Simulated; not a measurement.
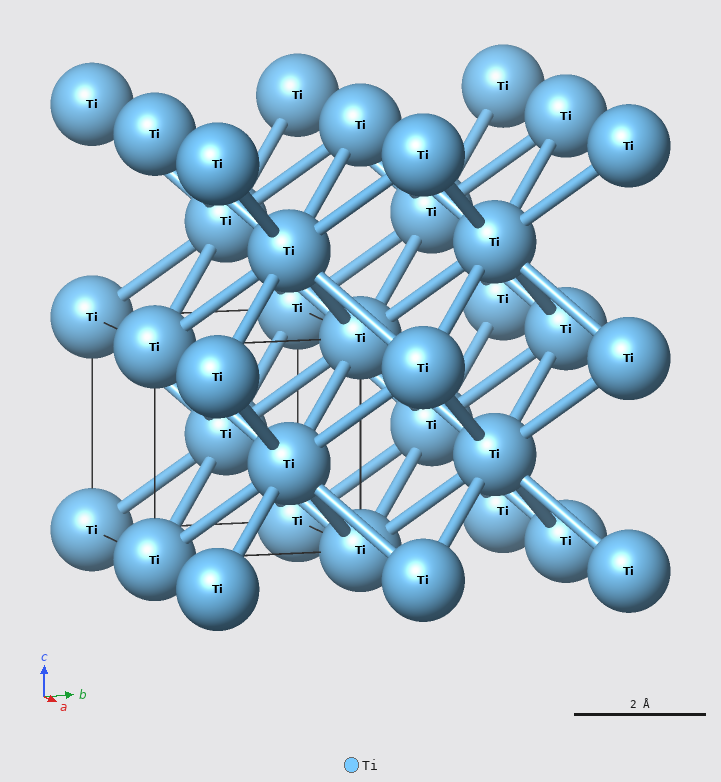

The input geometry (ball-and-stick view of the cell 2 times as large as that of the calculation, set on its symmetry axes, repeated 2 × 2 × 2, seen slightly off an axis). Near neighbours in the crystal (not all of them lie inside the picture): Ti has 8 Ti at 2.84 Å.

Single-point calculation, with input and output: Ti

The run: single-point calculation of Ti (Im-3m, 1 atom in the cell). Method and program: DFT LDA, scalar-relativistic, plane waves, PAW, PAW set soft_1, no spin polarisation.

The structure derives from an entry of the Crystallography Open Database.

## What the program printed
```
Warning: [file] the record states the generating functional pbe (its physics header spells it `PBE`), which answers neither for hamiltonian.xc's functional nor for the lda family's — results may be inconsistent (PPs are generated against a specific XC)
Engine: dft, aarch64-unknown-linux-gnu
Pseudopotentials: kind: paw
Pseudopotential: Ti, paw, valence charge 12, recommended cutoff 420 eV (normal), [file]
Functional definition: SPW92
  exchange = slater_x
  correlation = pw_c
Crystal: 1 atoms, lattice volume = 17.676 Å³
Basis set: ecut = 420 eV, 369 PW (Γ)
Bands: 10, of which v1, the nominal top of the filled ones, is band 6 counted from 1 (5 counted from 0)
Symmetry: 48 space group operations
Space group: Im-3m (ITA 229), of the structure as read, at distance tolerance 2.6e-5 Å
k-points: 29 of 512
Non-local potential: Ti, projectors of the file, l = 0: 3, l = 1: 2, l = 2: 3, l = 3: 1
PAW form: soft (Blöchl's): semilocal exchange-correlation on the pseudo side does not see the compensation charge
PAW frozen core: Ti, regenerated for the run's functional, and the local potential with it (the file was generated under x = pbe(κ = 0.804, μ = 0.2195149727645171), c = pbe(β = 0.06672455060314922))
PAW one-centre angular grid: Ti, 590 points (default); XC on 64 Gauss nodes
Initial density: superposition of atomic densities (chi_scale 0.1, normalization cell)
Initial wavefunctions: pseudopotential atomic-orbital guess
Functional: x = slater, c = lda
SCF iter   1: F=—  HF=-2450.342536 eV  |F-HF|=—  |Δ(HF+E_count)|=         —  Δρ=5.50e-2  dr2=5.69e-1  ethr=3.10e-3  ⟨swp⟩=4.3  Hψ=1512  notcnv=0
preconditioner: auto → none  [metal: Δε(μ)=0.028 eV  Ē_g=4.396 eV  σ=0.100 eV  W_gap=0.16  n_scr=0 (ndim 8)  ℏωp=17.7 eV  f_vac=0.000  D(μ)=2.72/eV (n_scr^D=42)]
SCF iter   2: F=—  HF=-2450.181068 eV  |F-HF|=—  |Δ(HF+E_count)|=   1.61e-1  Δρ=1.88e-2  dr2=4.68e-2  ethr=3.10e-3  ⟨swp⟩=2.9  Hψ=796  notcnv=0  defer=5
SCF iter   3: F=—  HF=-2450.160997 eV  |F-HF|=—  |Δ(HF+E_count)|=   2.01e-2  Δρ=2.76e-3  dr2=9.17e-4  ethr=3.90e-4  ⟨swp⟩=2.1  Hψ=521  notcnv=0  defer=5
SCF iter   4: F=—  HF=-2450.159960 eV  |F-HF|=—  |Δ(HF+E_count)|=   1.04e-3  Δρ=4.00e-4  dr2=1.47e-5  ethr=7.64e-6  ⟨swp⟩=2.0  Hψ=448  notcnv=0  defer=5
SCF iter   5: F=—  HF=-2450.159959 eV  |F-HF|=—  |Δ(HF+E_count)|=   1.24e-6  Δρ=3.28e-5  dr2=5.93e-8  ethr=8.33e-10  ⟨swp⟩=4.3  Hψ=1613  notcnv=0
SCF iter   6: F=-2450.159959 eV  HF=-2450.159959 eV  |F-HF|=4.09e-12  |Δ(HF+E_count)|=   3.85e-8  Δρ=1.65e-6  dr2=3.90e-10  ethr=4.94e-10  ⟨swp⟩=4.6  Hψ=1278  notcnv=0
SCF 1 converged in 6 iterations: F = -2450.159959 eV  dr2 = 3.90e-10
  greatest PAW one-centre occupation: 0.998 electrons in one spin orbital (limit 2), on the Ti atom at site 0 (counted from 0), in its partial waves of l = 0
```

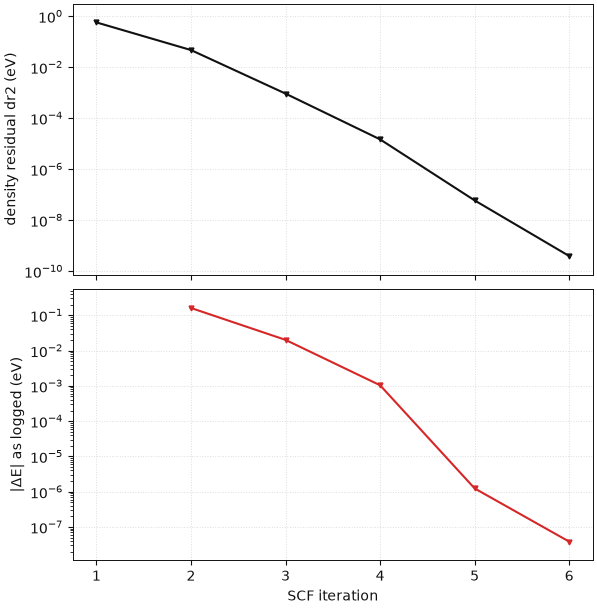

Convergence of the self-consistent field: density residual dr2 and size of the energy change against the SCF iteration. The residual falls at every step.

```
SCF converged after 6 iterations
Free energy (F): -2450.159959 eV
Harris-Foulkes:  -2450.159959 eV  (|F-HF|=4.09e-12)
Internal energy: -2450.148442 eV  (E = F + TS)
E sigma→0 (E₀):  -2450.154200 eV
Entropy (-TS):   -0.011516 eV (-11.516 meV/atom)
Fermi energy:    12.452462 eV
--- Per-component energies (eV) ---
  E_band       = -162.104061
  E_kinetic    = 280.633256
  E_local      = -887.460929  (includes V_loc(G=0)·N_el)
  E_nonlocal   = 64.964971
  E_hartree    = 349.522792
  E_xc         = -114.649768
  E_vxc        = -144.413827  (∫ρ·V_xc dr)
  E_paw        = -993.861129  (= ΣΔE_a)
  E_vpaw       = -174.872375  (= ΣTr[D̂ρ^β])
  E_aug_tail   = -0.000080  (compensation charges beyond the density's cutoff)
  E_ewald      = -1149.623506
  E_core_change = 0.325951  (= ΣΔE_core)
  E_smearing   = -0.011516  (= −TS)
  E_closure    = 0.000000  (closes the sum)
  Σ components = -2450.159959   (vs F -2450.159959, Δ=0.00e0)
--- Forces (eV/Å), atoms counted from 1 ---
  atom   1  Ti    -0.00000000     0.00000000    -0.00000000
  max |Σ_I F_I| component: 5.75e-32 eV/Å
--- Stress (GPa, compression-positive) ---
      -10.964110       0.000000       0.000000
       -0.000000     -10.964110      -0.000000
       -0.000000      -0.000000     -10.964110
  P = ⅓ Tr σ = -10.9641 GPa (-109.641 kbar)
--- Band table (eV; the first three rows and the last of 29) ---
  k-point 0: bands = ["-43.4884", "-19.6709", "-19.6709", "-19.6709", "6.6305", "13.3959", "13.3959", "13.3959", "15.1365", "15.1366"]
  k-point 1: bands = ["-43.4696", "-19.7707", "-19.7019", "-19.6715", "7.1451", "13.1717", "13.3076", "13.7733", "14.9199", "15.1541"]
  k-point 2: bands = ["-43.4240", "-20.0063", "-19.7759", "-19.6729", "8.4786", "12.6726", "12.8986", "14.7880", "14.8511", "15.2358"]
  k-point 28: bands = ["-43.2680", "-20.1239", "-20.1239", "-20.1239", "10.4112", "10.4112", "16.2941", "16.2941", "16.2941", "20.6965"]
```

This output came from the following input.

## Input
```yaml
crystal:
  lattice:
    - [-1.641, 1.641, 1.641]
    - [1.641, -1.641, 1.641]
    - [1.641, 1.641, -1.641]
  atoms:
    - { symbol: Ti, position: [0.0, 0.0, 0.0] }
basis:
  ecutwfc: 420
kpoints:
  mp_grid: { grid: [8, 8, 8] }
hamiltonian:
  xc: lda
  pseudopotentials: { kind: paw, paw: { folder: soft_1 } }
scf:
  occupations: { method: gaussian, width: 0.1 }
output:
  forces: true
  stress: true
  eigenvalues: true
```

Command:
```bash
dft run input.yaml --threads 1 --pin off --max-ram 3072MiB --backend cpu --events-out ev --progress --plain --runs-dir out
```

## Summary

| quantity | value |
| --- | --- |
| outcome | converged |
| space group (tolerance 0.01 Å) | Im-3m (229) |
| electrons treated | 12 |
| free energy | −2450.1600 eV |
| Fermi energy | 12.452 eV |
| gap on the k-point mesh | none (metallic) |
| pressure | −10.96 GPa |
| largest force (length of the vector) | under 0.001 eV/Å |
| hardware | 1 thread of Arm Neoverse N1, 98 GiB of memory available, shared host |
| wall time | 1.1 s |
| peak memory | 0.24 GiB |

## Remarks

Warnings of the run: the PAW datasets were made with another functional. The cell is under a tension of 11.0 GPa at this level, so it is not at its equilibrium volume.
